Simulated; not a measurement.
Geometry relaxation of H2

System: H2.
Method: RKS PBE0-D4/def2-TZVP.

Figures and captions count atoms from 1; the log counts them from 0 in places.

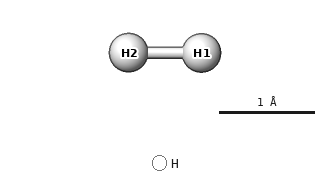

The input geometry (ball-and-stick view, seen on its broad side; atoms are numbered from 1 in the order of the input). Bond lengths as drawn: H–H 0.77 Å.

**The input**
```yaml
crystal:
  periodic: [false, false, false]
  atoms:
    - {symbol: H, position_ang: [0.854825, 1.139854, -1.302012]}
    - {symbol: H, position_ang: [1.141585, 0.603422, -0.830652]}
basis:
  gaussian: {orbitals: def2-TZVP}
hamiltonian: {xc: pbe0, dispersion: d4}
relax: {f_tol: 0.005, max_steps: 200}
```

Run on 8 threads of Intel Xeon, 54 GiB of memory available, shared host.

Command:
```bash
dft run in.yaml --threads 8 --pin off --events-out ev --progress --plain --max-ram 19148MiB
```

**What the program printed**
```
Functional definition: PBE0
  name "PBE0"
  cite "Adamo & Barone, J. Chem. Phys. 110, 6158 (1999) doi:10.1063/1.478522"
  cite "Perdew, Burke & Ernzerhof, Phys. Rev. Lett. 77, 3865 (1996) doi:10.1103/PhysRevLett.77.3865"
  parent pbe
  parameter a = 0.25
  parameter kappa = 0.804
  parameter beta = 0.06672455060314922
  exchange = (1 - a)*pbe_x(kappa = kappa, mu = beta*pi^2/3) + a*exact_x
  correlation = pbe_c(beta = beta)
88 factors; their error is unknown
mean field evaluation 1: about -31.7014 eV, gradient 4.8e0 eV
mean field evaluation 2: about -31.7792 eV, gradient 6.9e-1 eV
mean field evaluation 4: about -31.7792 eV, gradient 5.4e-2 eV
mean field evaluation 8: about -31.7792 eV, gradient 1.4e-5 eV
mean field -31.77921708 eV, -1.1678646869 hartree, gradient 1.4e-5 eV, S^2 0.000000; 0 other end points of the search recorded, 0 dependent functions left out
the calculation of the forces begins
reference -31.77923310 eV, -1.1678652755 hartree; 1, 1 occupied and 11, 11 virtual orbitals, 88 factors
relax step   1: F+E_penalty+E_count = -31.78083644 eV  Δ(F+E_penalty+E_count) = +0.000e0 eV  max|allowed force component| = 5.476e-1 eV/Å  Δτ_max = 0.0000 Å  (15 SCF iters, accepted)
these checks for a lower state are left out or cut short: starts, cluster_reference, orbital_swaps, neighbouring_geometries, increment
88 factors; their error is unknown
mean field evaluation 16: about -31.7886 eV, gradient 8.3e-6 eV
mean field -31.78864600 eV, -1.1682111933 hartree, gradient 8.3e-6 eV, S^2 0.000000; 0 other end points of the search recorded, 0 dependent functions left out
the calculation of the forces begins
reference -31.78866186 eV, -1.1682117761 hartree; 1, 1 occupied and 11, 11 virtual orbitals, 88 factors
relax step   2: F+E_penalty+E_count = -31.79025233 eV  Δ(F+E_penalty+E_count) = -9.416e-3 eV  max|allowed force component| = 1.565e-2 eV/Å  Δτ_max = 0.0120 Å  (18 SCF iters, accepted)
these checks for a lower state are left out or cut short: starts, cluster_reference, orbital_swaps, neighbouring_geometries, increment
88 factors; their error is unknown
mean field -31.78865276 eV, -1.1682114417 hartree, gradient 4.4e-5 eV, S^2 0.000000; 0 other end points of the search recorded, 0 dependent functions left out
the calculation of the forces begins
reference -31.78866862 eV, -1.1682120246 hartree; 1, 1 occupied and 11, 11 virtual orbitals, 88 factors
relax step   3: F+E_penalty+E_count = -31.79025930 eV  Δ(F+E_penalty+E_count) = -6.963e-6 eV  max|allowed force component| = 1.594e-4 eV/Å  Δτ_max = 0.0003 Å  (12 SCF iters, accepted)
88 factors; their error is unknown
mean field evaluation 32: about -31.7887 eV, gradient 1.8e-5 eV
```

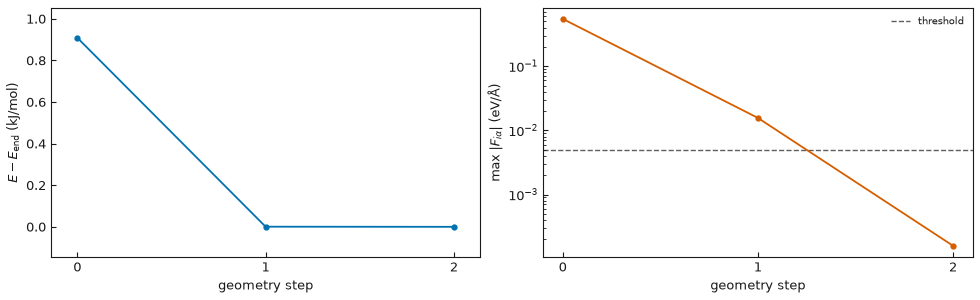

Progress of the relaxation, step by step (the first geometry is step 0 here and step 1 in the log). The largest moves after the best rigid fit, 0.012 Å, are those of H1 and H2. Among the contacts that change: H1–H2 0.770 → 0.746 Å. The energy falls by 0.91 kJ/mol in 2 geometry steps. Largest force component: 0.55 eV/Å at the start, 0.00016 eV/Å at the end. (Atoms are counted from 1 in the order of the input.)

```
mean field -31.78865276 eV, -1.1682114417 hartree, gradient 4.4e-5 eV, S^2 0.000000; 1 other end points of the search recorded, 0 dependent functions left out
the calculation of the forces begins
reference -31.78866862 eV, -1.1682120246 hartree; 1, 1 occupied and 11, 11 virtual orbitals, 88 factors
Total energy: -31.79027516 eV, -1.1682710639 hartree
Atom 0 at     0.859186     1.131697    -1.294844 Å, force     0.000085    -0.000159     0.000140 eV/Å
Atom 1 at     1.137224     0.611579    -0.837820 Å, force    -0.000085     0.000159    -0.000140 eV/Å
Dipole moment:    -0.000000     0.000000    -0.000000 e Å
```

**Trajectory as extended XYZ (Å, eV, eV/Å), 3 frames, from step=1 to step=3**
```
2
Properties=species:S:1:pos:R:3:forces:R:3 step=1 energy=-31.78084
H     0.8548    1.1399   -1.3020    0.2927  -0.5476   0.4812
H     1.1416    0.6034   -0.8307   -0.2927   0.5476  -0.4812
2
Properties=species:S:1:pos:R:3:forces:R:3 step=2 energy=-31.79025
H     0.8593    1.1315   -1.2947   -0.0084   0.0157  -0.0138
H     1.1371    0.6118   -0.8380    0.0084  -0.0157   0.0138
2
Properties=species:S:1:pos:R:3:forces:R:3 step=3 energy=-31.79026
H     0.8592    1.1317   -1.2948    0.0001  -0.0002   0.0001
H     1.1372    0.6116   -0.8378   -0.0001   0.0002  -0.0001
```

**Results in brief**

```json
{"quantity": "outcome", "value": "converged"}
{"quantity": "total energy", "value": "−31.7903 eV"}
{"quantity": "mean-field energy", "value": "−31.7887 eV"}
{"quantity": "dispersion energy", "value": "−0.0016 eV"}
{"quantity": "SCF solution under orbital rotations", "value": "stable"}
{"quantity": "largest force (length of the vector) at the end", "value": "under 0.001 eV/Å"}
{"quantity": "dipole moment", "value": "0.00 D"}
{"quantity": "peak memory", "value": "0.48 GiB"}
```

The PBE0-D4/def2-TZVP relaxation behind this (2 atoms in its input) took 0.15 s on 8 threads of Intel Xeon 6975P-C. The machine was shared, and the program was a development build.
